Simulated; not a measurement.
# Optical spectrum of GaAs, level by level

Aim: to see which settings the spectrum of GaAs depends on, and what each costs.

Program: an electronic-structure code. Level of theory: DFT, PBE, plane-wave PAW, default files, scalar-relativistic, independent-particle optical response without local fields. Results are calculated unless marked as measured.

## (1) Set-up

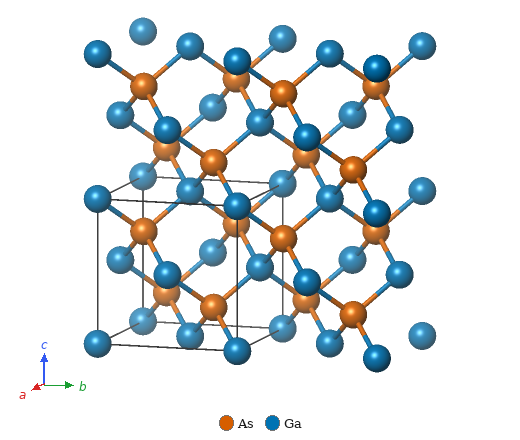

The cell as given, slightly off an axis (arsenic orange, gallium blue). 1×2×2 cells are drawn. This picture shows the conventional cell, with its axes. Bonds to atoms that aren't drawn are left out. Some periodic images of atoms are drawn too.

## (2) Spectrum

The spectrum is a sum over vertical transitions between filled and empty bands at the fixed density, so many empty bands are needed.

input.yaml

```yaml
crystal:
  lattice:
    - [0.0, 2.82685, 2.82685]
    - [2.82685, 0.0, 2.82685]
    - [2.82685, 2.82685, 0.0]
  atoms:
    - { symbol: As, position: [0.75, 0.75, 0.75] }
    - { symbol: Ga, position: [0.0, 0.0, 0.0] }
kpoints:
  mp_grid: { grid: [7, 7, 7] }
scf:
  occupations: { method: fixed }
hamiltonian:
  xc: pbe
  pseudopotentials: { kind: paw }
output:
  optics:
    e_range: [0, 20]
    de: 0.05
    sigma: 0.1
    nscf_kmesh: { grid: [8, 8, 8] }
    bands: { spectra_wanted_up_to: 20 }
```

The run is started by

```bash
$ dft run input.yaml --threads 4 --pin off --max-ram 8192MiB --backend cpu --events-out ev --progress --plain --runs-dir out
```

Numbers of over 12 decimals in the logs are rounded to 6 here.

Log:

```text
[...]
Crystal: 2 atoms, lattice volume = 45.179 Å³
Basis set: ecut = 420 eV, 893 PW (Γ)
Bands: 18, of which v1, the nominal top of the filled ones, is band 14 counted from 1 (13 counted from 0)
[...]
Space group: F-43m (ITA 216), of the structure as read, at distance tolerance 3.6e-5 Å
k-points: 20 of 343 (time reversal used)
[...]
preconditioner: auto → none  [insulator: Δε(μ)=0.507 eV  Ē_g=15.484 eV  n_scr=14 (ndim 8)  ℏωp=23.4 eV  f_vac=0.086  ε∞_Penn≈3.3]
[...]
SCF 1 converged in 8 iterations: F = -8639.828238 eV  dr2 = 8.40e-12
[...]
SCF converged after 8 iterations
Free energy (F): -8639.828238 eV
[...]
Fermi energy:    8.186365 eV
[...]
(head of the table of spectra)
# eps_inf(xx yy zz) = 14.189217 14.189217 14.189217
# eps_inf_bands = all
# eps_inf_summed_bands(xx yy zz) = 14.132430 14.132430 14.132430
# eps_inf_completed(xx yy zz) = 14.189217 14.189217 14.189217
# k_sum = mesh_cells
# eps2_relative_error = 0.0048
# eps_inf_relative_error = 0.0037
# f_sum_n_eff(xx yy zz) = 10.373268 10.373268 10.373268 of n_electrons = 28.000000
# f_sum_n_eff_momentum_only(xx yy zz) = 8.967731 8.967731 8.967731
# n_bands = 38
# n_bands_set_by = photon_energy
# valid_up_to_ev = 31.212640
# evaluated_top_ev = 75.250000
# all_electron_strengths = true
# band_completion = completed
# lanczos_steps = 7
# wanted_up_to_ev = 20.000000
# change_inside_cells = 0.0002 (estimated)
```

Wall time 5.6 s (4 threads of Intel Xeon Platinum 8488C (Sapphire Rapids), shared host); peak memory 0.7 GiB; 20 s of CPU time.

This step gave:

| Item | Value |
| --- | --- |
| electronic dielectric constant ε∞, mean over x, y and z (by symmetry where fewer were run) | 14.19 |
| absorption onset, first axis (α over 10⁴ cm⁻¹, or the direct gap if that lies higher) | 0.6994 eV |
| main peak of Im epsilon, first axis | 4.241 eV |
| centre of weight of the strongest loss peak in the window | 15.76 eV |
| photocurrent from vertical transitions in a film 500 nm thick on a perfect mirror (two passes), AM1.5G, no front reflection, all carriers collected | 58.74 mA/cm² |
| least direct gap on the mesh | 0.5148 eV |
| bands summed | 38 |
| spectra valid up to | 31.21 eV |
| program's estimate of the k-sum error in Im epsilon | 0.48 % |
| electrons in the f-sum | 10.37 |

The Im ε, any direction has structure finer than the step of the table below, so its rows give means over 1 eV, whole bins alone (the curve runs from 0 to 20 eV). Peaks (eV: height): 2.2: 17.1, 4.2: 38.5.

The Im ε, any direction by photon energy; means over each step:

```
photon energy (eV)  Im ε, any direction
                 1                 1.52
                 2                 8.73
                 3                 11.6
                 4                 22.9
                 5                 12.2
                 6                 8.37
                 7                 3.96
                 8                 2.41
                 9                 1.96
                10                 1.23
                11                0.870
                12                0.560
                13                0.442
                14                0.355
                15                0.273
                16                0.243
                17                0.251
                18                0.199
                19                0.230
```

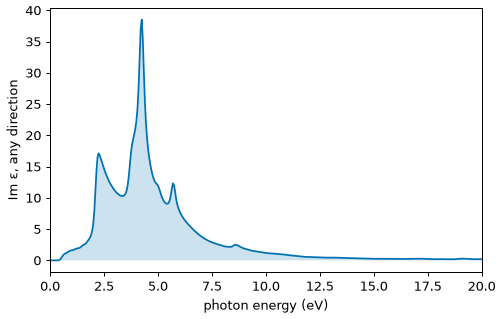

Im ε, any direction, plotted against photon energy.

## (3) Spin-orbit coupling

Does spin-orbit coupling matter here? It needs spinor wave functions, so it costs several times more.

This step: DFT, PBE, plane-wave PAW, default files, with spin-orbit coupling, independent-particle optical response without local fields.

Edit input.yaml of step 2 so:

```diff
@@ -14,3 +14,6 @@
   xc: pbe
-  pseudopotentials: { kind: paw }
+  pseudopotentials: { kind: paw_fr }
+magnetization:
+  noncollinear: true
+  spin_orbit: true
 output:
```

Log:

```text
[...]
Crystal: 2 atoms, lattice volume = 45.179 Å³
Basis set: ecut = 420 eV, 893 PW (Γ)
Bands: 36, of which v1, the nominal top of the filled ones, is band 28 counted from 1 (27 counted from 0)
[...]
k-points: 20 of 343 (time reversal used)
[...]
SCF 1 converged in 10 iterations: F = -8640.035950 eV  dr2 = 5.92e-13
[...]
SCF converged after 10 iterations
Magnetization: |M| = 0.0000 μB,  M = (+0.0000, +0.0000, +0.0000) μB
[...]
Free energy (F): -8640.035950 eV
[...]
Fermi energy:    8.295899 eV
[...]
(head of the table of spectra)
# eps_inf(xx yy zz) = 14.300886 14.300886 14.300886
# eps_inf_bands = all
# eps_inf_summed_bands(xx yy zz) = 14.242722 14.242722 14.242722
# eps_inf_completed(xx yy zz) = 14.300886 14.300886 14.300886
# k_sum = mesh_cells
# eps2_relative_error = 0.0043
# eps_inf_relative_error = 0.0037
# f_sum_n_eff(xx yy zz) = 10.268426 10.268426 10.268426 of n_electrons = 28.000000
# f_sum_n_eff_momentum_only(xx yy zz) = 8.928366 8.928366 8.928366
# n_bands = 74
# n_bands_set_by = photon_energy
# valid_up_to_ev = 29.500229
# evaluated_top_ev = 71.500000
# all_electron_strengths = true
# band_completion = completed
# lanczos_steps = 7
# wanted_up_to_ev = 20.000000
# change_inside_cells = 0.0002 (estimated)
```

Wall time 30 s (4 threads); peak memory 1.2 GiB; 1.9 min of CPU time.

Read-outs, printed or worked out from the files:

```
electronic dielectric constant ε∞, mean over x, y and z (by symmetry where fewer were run)                                                          : 14.30
absorption onset, first axis (α over 10⁴ cm⁻¹, or the direct gap if that lies higher)                                                               : 0.7135 eV
centre of weight of the strongest loss peak in the window                                                                                           : 15.75 eV
photocurrent from vertical transitions in a film 500 nm thick on a perfect mirror (two passes), AM1.5G, no front reflection, all carriers collected : 59.30 mA/cm²
least direct gap on the mesh                                                                                                                        : 0.4069 eV
bands summed                                                                                                                                        : 74
spectra valid up to                                                                                                                                 : 29.50 eV
program's estimate of the k-sum error in Im epsilon                                                                                                 : 0.43 %
electrons in the f-sum                                                                                                                              : 10.27
```

The Im ε has structure finer than the step of the table below, so its rows give means over 1 eV, whole bins alone (the curve runs from 0 to 20 eV). Peaks (eV: height): base run 2.2: 17.1, 4.2: 38.5; spin-orbit coupling 2.4: 16.0, 4.2: 38.3.

The runs together. The Im ε by photon energy; means over each step:

```
photon energy (eV)  base run  spin-orbit coupling
                 1      1.52                 1.55
                 2      8.73                 8.73
                 3      11.6                 11.7
                 4      22.9                 22.8
                 5      12.2                 12.2
                 6      8.37                 8.29
                 7      3.96                 3.98
                 8      2.41                 2.42
                 9      1.96                 1.95
                10      1.23                 1.23
                11     0.870                0.873
                12     0.560                0.561
                13     0.442                0.443
                14     0.355                0.356
                15     0.273                0.274
                16     0.243                0.246
                17     0.251                0.246
                18     0.199                0.203
                19     0.230                0.228
```

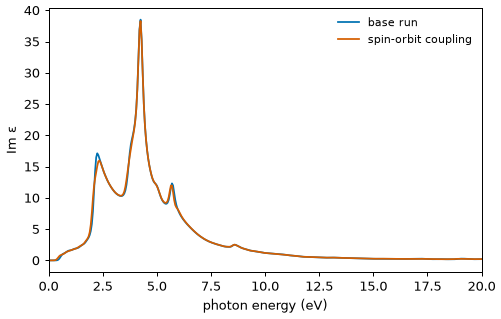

Im ε against photon energy.

ε∞ goes from 14.2 to 14.3, the least direct gap goes from 0.515 to 0.407 eV, the onset goes from 0.699 to 0.714 eV and the main peak stays at 4.24 eV, at 5.4 times the base run's time.

## (4) Results

```json
{
  "electronic dielectric constant ε∞, mean over x, y and z (by symmetry where fewer were run) (independent particles)": "14.2",
  "absorption onset, first axis (α over 10⁴ cm⁻¹, or the direct gap if that lies higher)": "0.699 eV",
  "main peak of Im epsilon, first axis": "4.24 eV",
  "centre of weight of the strongest loss peak in the window, first axis": "15.8 eV",
  "photocurrent from vertical transitions in a film 500 nm thick on a perfect mirror (two passes), AM1.5G, no front reflection, all carriers collected": "58.7 mA/cm²"
}
```

In words: ε∞ changes by under 1 % in “spin-orbit coupling”. The absorption coefficient passes 10⁴ cm⁻¹ at 0.70 eV, in the infrared, so it absorbs across the visible. Excitons and phonon-assisted transitions are missing, and so are local fields; PBE gaps are as a rule too small, which pulls the onset down and ε∞ up. In the base run ε includes the program's bounded estimate of what the bands above those summed add.

[Logs are printed without paths, hosts, clocks, repeated set-up lines and the standing remarks that a program may print on its own settings, such as how far it seeks lower states.]

[Hosts, paths, dates, database ids (printed as entryN), source tags and the programs' standing remarks are cut or masked in the printed files.]
